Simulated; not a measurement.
# PtSe$_{2}$: single-point calculation

System: PtSe$_{2}$ (P-3m1, 3 atoms in the cell).
Method: DFT, LDA, plane waves, PAW, no spin polarisation.

The structure derives from an entry of the Crystallography Open Database. Figures and captions count atoms from 1; the log counts them from 0 in places.

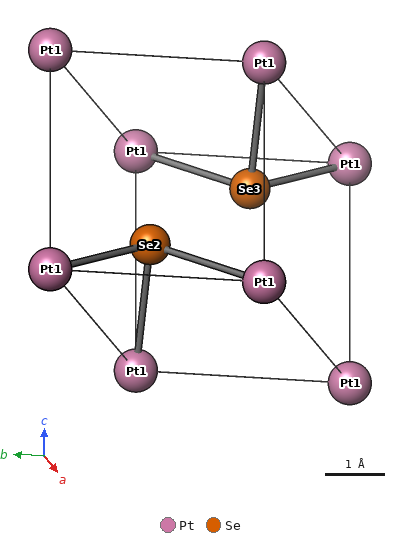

Fig. 1: The structure (ball-and-stick view of the cell of the calculation, seen at an oblique angle; atoms are numbered from 1 in the order of the input).

### Key numbers

- outcome: converged
- space group (tolerance 0.01 Å): P-3m1 (164)
- electrons treated: 50
- free energy: −23012.4996 eV
- Fermi energy: 16.808 eV
- gap on the k-point mesh: none (metallic)
- pressure: 16.00 GPa
- largest force (length of the vector): 0.001 eV/Å
- hardware: 1 thread of Intel Xeon @ 2.90GHz (Ice Lake), 12 GiB of memory available, shared host
- wall time: 7.2 s
- peak memory: 0.48 GiB

### Notes

Settings chosen away from the usual ones: scf.algorithm set to density_mixing. Results for this metal are sensitive to the k-point mesh. Spin–orbit coupling is left out, which matters for Pt. The cell is under a pressure of 16.0 GPa at this level, so it is not at its equilibrium volume.

### Input
```yaml
crystal:
  lattice:
    - [3.6585999552, 0.0, 0.0]
    - [-1.8292999776, 3.1684405035, 0.0]
    - [0.0, 0.0, 4.3413949202]
  atoms:
    - { symbol: Pt, position: [0.0, 0.0, 0.0] }
    - { symbol: Se, position: [0.3333333333, 0.6666666667, 0.2858288101] }
    - { symbol: Se, position: [0.6666666667, 0.3333333333, 0.7141711899] }
basis:
  ecutwfc: 420
kpoints:
  mp_grid: { grid: [12, 12, 8] }
hamiltonian:
  xc: lda
scf:
  occupations: { method: fermi_dirac, width: 0.15 }
  algorithm: density_mixing
output:
  forces: true
  eigenvalues: true
  stress: true
```

Launch command:
```bash
dft run input.yaml --threads 1 --pin off --max-ram 3072MiB --backend cpu --events-out ev --progress --plain --runs-dir out
```

### Output
```
Engine: dft, x86_64-unknown-linux-gnu
Pseudopotentials: kind: paw
Pseudopotential: Pt, paw, valence charge 18, recommended cutoff 420 eV (normal), Pt.paw
Pseudopotential: Se, paw, valence charge 16, recommended cutoff 420 eV (normal), Se.paw
Functional definition: SPW92
  exchange = slater_x
  correlation = pw_c
Crystal: 3 atoms, lattice volume = 50.326 Å³
Basis set: ecut = 420 eV, 987 PW (Γ)
Bands: 30, of which v1, the nominal top of the filled ones, is band 25 counted from 1 (24 counted from 0)
Symmetry: 12 space group operations
Space group: P-3m1 (ITA 164), of the structure as read, at distance tolerance 3.7e-5 Å
k-points: 131 of 1152
Non-local potential: Pt, projectors of the file, l = 0: 3, l = 1: 2, l = 2: 2, l = 3: 1
Non-local potential: Se, projectors of the file, l = 0: 2, l = 1: 2, l = 2: 3, l = 3: 1
PAW form: soft (Blöchl's): semilocal exchange-correlation on the pseudo side does not see the compensation charge
PAW frozen core: Pt, regenerated for the run's functional, and the local potential with it (the file was generated under x = pbe(κ = 0.804, μ = 0.2195149727645171), c = pbe(β = 0.06672455060314922))
PAW frozen core: Se, regenerated for the run's functional, and the local potential with it (the file was generated under x = pbe(κ = 0.804, μ = 0.2195149727645171), c = pbe(β = 0.06672455060314922))
PAW one-centre angular grid: Pt, 590 points (default); XC on 64 Gauss nodes
PAW one-centre angular grid: Se, 590 points (default); XC on 64 Gauss nodes
Initial density: superposition of atomic densities (neutral atoms: chi_scale 0, normalization atom), corrected by the library's trained network
Initial wavefunctions: pseudopotential atomic-orbital guess
Functional: x = slater, c = lda
SCF iter   1: F=—  HF=-23012.502539 eV  |F-HF|=—  |Δ(HF+E_count)|=         —  Δρ=6.35e-3  dr2=1.48e-2  ethr=1.77e-3  ⟨swp⟩=5.1  Hψ=14979  notcnv=0
preconditioner: auto → Kerker (q_TF=auto, 2.725 Å⁻¹)  [metal: Δε(μ)=0.047 eV  Ē_g=10.905 eV  σ=0.150 eV  W_gap=0.08  n_scr=20 (ndim 8)  ℏωp=24.6 eV  f_vac=0.002  D(μ)=0.67/eV (n_scr^D=2)]
SCF iter   2: F=—  HF=-23012.500089 eV  |F-HF|=—  |Δ(HF+E_count)|=   2.45e-3  Δρ=2.80e-3  dr2=1.79e-3  ethr=2.96e-5  ⟨swp⟩=2.1  Hψ=5729  notcnv=0
SCF iter   3: F=—  HF=-23012.499699 eV  |F-HF|=—  |Δ(HF+E_count)|=   3.90e-4  Δρ=9.84e-4  dr2=2.91e-4  ethr=3.59e-6  ⟨swp⟩=2.0  Hψ=6696  notcnv=0
SCF iter   4: F=—  HF=-23012.499636 eV  |F-HF|=—  |Δ(HF+E_count)|=   6.24e-5  Δρ=1.53e-4  dr2=1.42e-5  ethr=5.83e-7  ⟨swp⟩=2.0  Hψ=5323  notcnv=0
SCF iter   5: F=—  HF=-23012.499632 eV  |F-HF|=—  |Δ(HF+E_count)|=   4.40e-6  Δρ=7.73e-5  dr2=3.16e-6  ethr=2.85e-8  ⟨swp⟩=2.0  Hψ=6664  notcnv=0
SCF iter   6: F=—  HF=-23012.499631 eV  |F-HF|=—  |Δ(HF+E_count)|=   1.27e-6  Δρ=2.16e-5  dr2=3.74e-7  ethr=6.32e-9  ⟨swp⟩=2.0  Hψ=6692  notcnv=0
SCF iter   7: F=-23012.499631 eV  HF=-23012.499631 eV  |F-HF|=1.24e-8  |Δ(HF+E_count)|=   4.49e-8  Δρ=5.04e-6  dr2=2.05e-8  ethr=2.00e-10  ⟨swp⟩=4.5  Hψ=15078  notcnv=0
SCF 1 converged in 7 iterations: F = -23012.499631 eV  dr2 = 2.05e-8
  greatest PAW one-centre occupation: 1.000 electrons in one spin orbital (limit 2), on the Se atom at site 2 (counted from 0), in its partial waves of l = 2
SCF converged after 7 iterations
Free energy (F): -23012.499631 eV
Harris-Foulkes:  -23012.499631 eV  (|F-HF|=1.24e-8)
Internal energy: -23012.447027 eV  (E = F + TS)
E sigma→0 (E₀):  -23012.473329 eV
Entropy (-TS):   -0.052604 eV (-17.535 meV/atom)
Fermi energy:    16.808246 eV
--- Per-component energies (eV) ---
  E_band       = -800.522263
  E_kinetic    = 886.124938
  E_local      = -5750.351348  (includes V_loc(G=0)·N_el)
  E_nonlocal   = -968.869034
  E_hartree    = 2705.470003
  E_xc         = -472.628084
  E_vxc        = -506.305744  (∫ρ·V_xc dr)
  E_paw        = -12833.816567  (= ΣΔE_a)
  E_vpaw       = 127.937145  (= ΣTr[D̂ρ^β])
  E_aug_tail   = -0.001024  (compensation charges beyond the density's cutoff)
  E_ewald      = -6583.274505
  E_core_change = 4.898594  (= ΣΔE_core)
  E_smearing   = -0.052604  (= −TS)
  E_closure    = -0.000000  (closes the sum)
  Σ components = -23012.499631   (vs F -23012.499631, Δ=0.00e0)
--- Forces (eV/Å), atoms counted from 1 ---
  atom   1  Pt     0.00000000    -0.00000000     0.00000000
  atom   2  Se     0.00000000     0.00000000     0.00095261
  atom   3  Se     0.00000000     0.00000000    -0.00095261
  max |Σ_I F_I| component: 2.10e-30 eV/Å
--- Stress (GPa, compression-positive) ---
       16.007458      -0.000000       0.000000
        0.000000      16.007458       0.000000
       -0.000000       0.000000      15.991169
  P = ⅓ Tr σ = 16.0020 GPa (160.020 kbar)
--- Band table (eV; the first three rows and the last of 131) ---
  k-point 0: bands = ["-82.8595", "-37.0488", "-37.0488", "-36.9502", "-32.1196", "-32.1196", "-32.1084", "-32.1084", "-32.1036", "-32.1036", "-32.1015", "-32.0956", "-32.0935", "-32.0935", "-0.2789", "4.4169", "8.6902", "9.7611", "9.7611", "12.6131", "12.6131", "14.1799", "15.7524", "15.7524", "17.3913", "17.3913", "17.8214", "19.7420", "21.7620", "24.0337"]
  k-point 1: bands = ["-82.8595", "-37.0488", "-37.0488", "-36.9502", "-32.1190", "-32.1190", "-32.1089", "-32.1089", "-32.1032", "-32.1032", "-32.1015", "-32.0955", "-32.0941", "-32.0941", "-0.1702", "4.0327", "9.1193", "9.7929", "9.7929", "12.5839", "12.5839", "14.1740", "15.4623", "15.4623", "17.4208", "17.7734", "17.7734", "19.7873", "22.3390", "24.0283"]
  k-point 2: bands = ["-82.8595", "-37.0488", "-37.0488", "-36.9505", "-32.1173", "-32.1173", "-32.1098", "-32.1098", "-32.1023", "-32.1023", "-32.1017", "-32.0958", "-32.0958", "-32.0952", "0.1523", "3.1920", "9.8723", "9.8723", "10.0851", "12.5235", "12.5235", "14.1382", "14.9515", "14.9515", "16.4146", "18.5579", "18.5579", "20.4128", "23.3294", "23.9125"]
  k-point 130: bands = ["-82.8591", "-37.0583", "-37.0583", "-36.9499", "-32.1147", "-32.1108", "-32.1108", "-32.1070", "-32.1057", "-32.1027", "-32.1027", "-32.0984", "-32.0971", "-32.0971", "2.5352", "2.5352", "9.1822", "9.1822", "10.5216", "11.0458", "12.2861", "12.2861", "13.0845", "14.0709", "14.0709", "20.2062", "20.2062", "24.0745", "24.4596", "25.0762"]
```
